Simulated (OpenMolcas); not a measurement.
# Multiconfigurational calculation for Cl³⁺

Cl³⁺. Computed at this level: state-averaged SS-CASPT2, IPEA shift 0.5, imaginary shift 0.1 hartree, closed shells 2s 2p 3s correlated, active space 2 electrons in the shell 3p, basis ANO-R1, X2C scalar Hamiltonian, spin-orbit coupling by RASSI with atomic mean-field integrals (OpenMolcas).

The input:
```
&GATEWAY
Coord
1

Cl 0.0 0.0 0.0
Basis=ANO-R1
Group=XYZ
NoMove
AngMom=0.0 0.0 0.0
AMFI
&SEWARD
&RASSCF
FileOrb=start.orb
Symmetry=1
Spin=3
nActEl=2 0 0
Inactive=3 3
Ras2=0 3
CIRoot=3 3 1
SDav=3
CIMx=300
Iter=120 100
PrWF=0.3
OrbListing=Nothing
MaxOrb=0
Atom
>>> COPY $Project.JobIph JOB001
&RASSCF
FileOrb=start.orb
Symmetry=1
Spin=1
nActEl=2 0 0
Inactive=3 3
Ras2=0 3
CIRoot=6 6 1
SDav=6
CIMx=300
Iter=120 100
PrWF=0.3
OrbListing=Nothing
MaxOrb=0
Atom
>>> COPY $Project.JobIph JOB002
&RASSI
NrOfJobIphs=2 3 6
1 2 3
1 2 3 4 5 6
IphNames
JOB001
JOB002
EJob
SpinOrbit
DIPRint=1.0
SOCoupling=1000.0
Subsets=2
MEES
Property=10
'ANGMOM' 1 'ANGMOM' 2 'ANGMOM' 3 'MLTPL  1' 1 'MLTPL  1' 2 'MLTPL  1' 3
'AMFI' 1 'AMFI' 2 'AMFI' 3 'MLTPL  2' 6
SOProperty=3
'ANGMOM' 1 'ANGMOM' 2 'ANGMOM' 3
>>> COPY JOB001 $Project.JobIph
&CASPT2
Multistate=3 1 2 3
Frozen=1 0
IPEA=0.5
Imaginary=0.1
MaxIter=60
WThr=0.0 0.3 0.05
PrWF=0.5
NoMix
>>> COPY JOB002 $Project.JobIph
&CASPT2
Multistate=6 1 2 3 4 5 6
Frozen=1 0
IPEA=0.5
Imaginary=0.1
MaxIter=60
WThr=0.0 0.3 0.05
PrWF=0.5
NoMix
```

The file start.orb holds starting orbitals from an earlier step. A driver script formed the levels outside the program, from RASSI's spin-orbit matrix and the CASPT2 energies (for multi-state variants, the effective Hamiltonian), averaged over the components of each term or state. The log and the time are those of the CASPT2 step.

Run as:
```bash
OMP_NUM_THREADS=1 MOLCAS_MEM=1689 MOLCAS_PROJECT=a pymolcas a.inp > a.log  # once for each step of the input, in one work folder
```

The program's output (extracts):
```
--- CASPT2 ---
Orbital specifications:
      -----------------------

      Symmetry species                           1   2
                                                ag  au
      Frozen orbitals                            1   0
      Inactive orbitals                          2   3
      Active orbitals                            0   3
      Secondary orbitals                         6   3
      Deleted orbitals                           0   0
      Number of basis functions                  9   9
Type of calculation                        MS-CASPT2
      Fock operator                              state-specific
      IPEA shift                                 0.50
      Real shift                                 0.00
      Imaginary shift                            0.10
      The input orbitals will be transformed to quasi-canonical
Reference energy:        -458.1766233128
      E2 (Non-variational):      -0.0627329212
      Shift correction:          -0.0000924090
      E2 (Variational):          -0.0628253302
      Total energy:            -458.2394486430
      Residual norm:              0.0000005824
      Reference weight:           0.97783
      Contributions to the CASPT2 correlation energy
      Active & Virtual Only:         -0.0061286472
      One Inactive Excited:          -0.0358312768
      Two Inactive Excited:          -0.0207729972
Reference energy:        -458.1766233128
      E2 (Non-variational):      -0.0627329212
      Shift correction:          -0.0000924090
      E2 (Variational):          -0.0628253302
      Total energy:            -458.2394486430
      Residual norm:              0.0000005824
      Reference weight:           0.97783
      Contributions to the CASPT2 correlation energy
      Active & Virtual Only:         -0.0061286472
      One Inactive Excited:          -0.0358312768
      Two Inactive Excited:          -0.0207729972
::    CASPT2 Root  1     Total energy:   -458.23944864
::    CASPT2 Root  2     Total energy:   -458.23944864
::    CASPT2 Root  3     Total energy:   -458.23944864
::    MS-CASPT2 Root  1     Total energy:   -458.23944864
::    MS-CASPT2 Root  2     Total energy:   -458.23944864
::    MS-CASPT2 Root  3     Total energy:   -458.23944864
--- CASPT2 ---
Orbital specifications:
      -----------------------

      Symmetry species                           1   2
                                                ag  au
      Frozen orbitals                            1   0
      Inactive orbitals                          2   3
      Active orbitals                            0   3
      Secondary orbitals                         6   3
      Deleted orbitals                           0   0
      Number of basis functions                  9   9
Type of calculation                        MS-CASPT2
      Fock operator                              state-specific
      IPEA shift                                 0.50
      Real shift                                 0.00
      Imaginary shift                            0.10
      The input orbitals will be transformed to quasi-canonical
Reference energy:        -458.1043007029
      E2 (Non-variational):      -0.0705762897
      Shift correction:          -0.0001220928
      E2 (Variational):          -0.0706983826
      Total energy:            -458.1749990855
      Residual norm:              0.0000003055
      Reference weight:           0.97300
      Contributions to the CASPT2 correlation energy
      Active & Virtual Only:         -0.0077892226
      One Inactive Excited:          -0.0425150609
      Two Inactive Excited:          -0.0202720062
Reference energy:        -458.1043007029
      E2 (Non-variational):      -0.0711993272
      Shift correction:          -0.0001241985
      E2 (Variational):          -0.0713235256
      Total energy:            -458.1756242286
      Residual norm:              0.0000003579
      Reference weight:           0.97261
      Contributions to the CASPT2 correlation energy
      Active & Virtual Only:         -0.0077890952
      One Inactive Excited:          -0.0425534463
      Two Inactive Excited:          -0.0208567857
::    CASPT2 Root  1     Total energy:   -458.17499909
::    CASPT2 Root  2     Total energy:   -458.17562423
::    CASPT2 Root  3     Total energy:   -458.17532757
::    CASPT2 Root  4     Total energy:   -458.17486226
::    CASPT2 Root  5     Total energy:   -458.17578241
::    CASPT2 Root  6     Total energy:   -458.08576410
::    MS-CASPT2 Root  1     Total energy:   -458.17603668
::    MS-CASPT2 Root  2     Total energy:   -458.17593384
::    MS-CASPT2 Root  3     Total energy:   -458.17517152
::    MS-CASPT2 Root  4     Total energy:   -458.17488642
::    MS-CASPT2 Root  5     Total energy:   -458.17471820
::    MS-CASPT2 Root  6     Total energy:   -458.08561299
```

Spin-orbit levels, grouped by J and assigned:

```csv
Configuration,Level,E (cm⁻¹),LS purity (%),Landé g
3p²,³P₀,0,100,–
3p²,³P₁,496,100,1.501
3p²,³P₂,"1,367",100,1.500
3p²,¹D₂,"15,050",100,1.001
3p²,¹S₀,"34,720",100,–
```

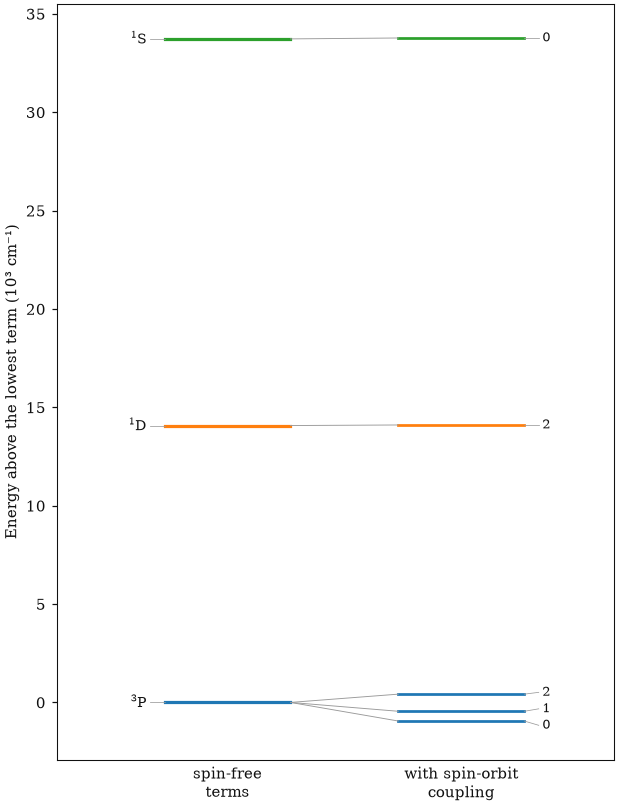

*Terms of Cl³⁺ (chlorine, Z = 17) without and with spin-orbit coupling; numbers at the right are J.*

³P (at 0) splits over 1,370 cm⁻¹ into J = 0, 1, 2 from the bottom up (normal); ¹D (at 14,100 cm⁻¹) gives the one level J = 2; ¹S (at 33,700 cm⁻¹) gives the one level J = 0. The ground level lies 946 cm⁻¹ below the lowest term.

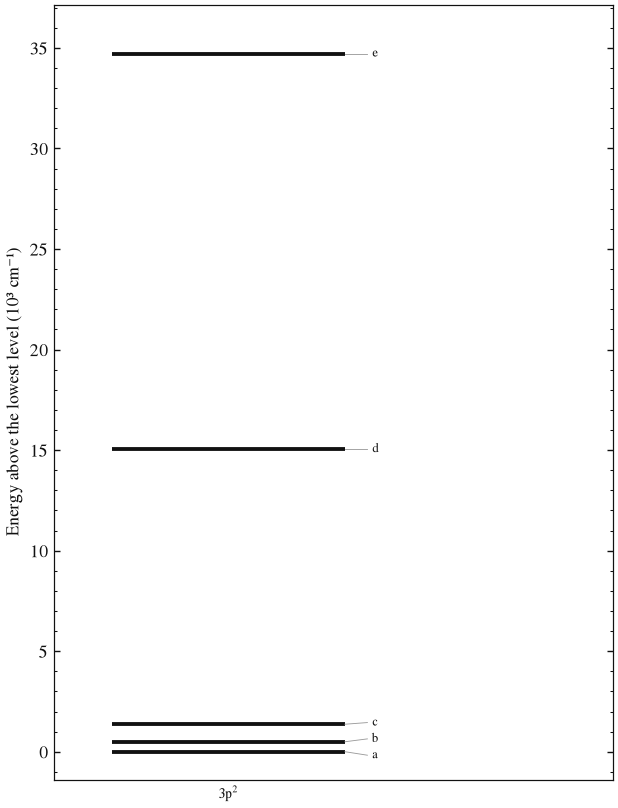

*The lowest computed levels of Cl³⁺ (chlorine, Z = 17), 5 of them lettered.*

a: 3p² ³P₀ at 0; b: 3p² ³P₁ at 496 cm⁻¹; c: 3p² ³P₂ at 1,370 cm⁻¹; d: 3p² ¹D₂ at 15,000 cm⁻¹; e: 3p² ¹S₀ at 34,700 cm⁻¹.

Summary:

| quantity | value |
| --- | --- |
| outcome | converged; degenerate states are split by up to 202 cm⁻¹ |
| lowest level | 3p² ³P₀ |
| first excited level | 3p² ³P₁, 496 cm⁻¹ (measured: 491) |
| energy of the lowest spin-free term | −458.23945 hartree |
| energy of the lowest spin-orbit level | −458.24376 hartree |
| CASPT2 correlation energy | −0.0628 hartree |
| largest spread among components of a term | 201.9 cm⁻¹ |
| lowest reference weight | 0.962 |
| hardware | 1 CPU thread, shared host |
| wall time | 0.88 s |

Remarks:

The components of ¹D, which symmetry makes degenerate, are split by 202 cm⁻¹ in CASPT2. This is an artefact; the levels of such states rest on averages and are uncertain by about as much. The run is of multi-state type; this report uses its single-state energies. Limits: small basis contracted for the neutral atom, rough for a high charge; closed s shell leaves the highest p terms too high; only configurations of the active space are included.
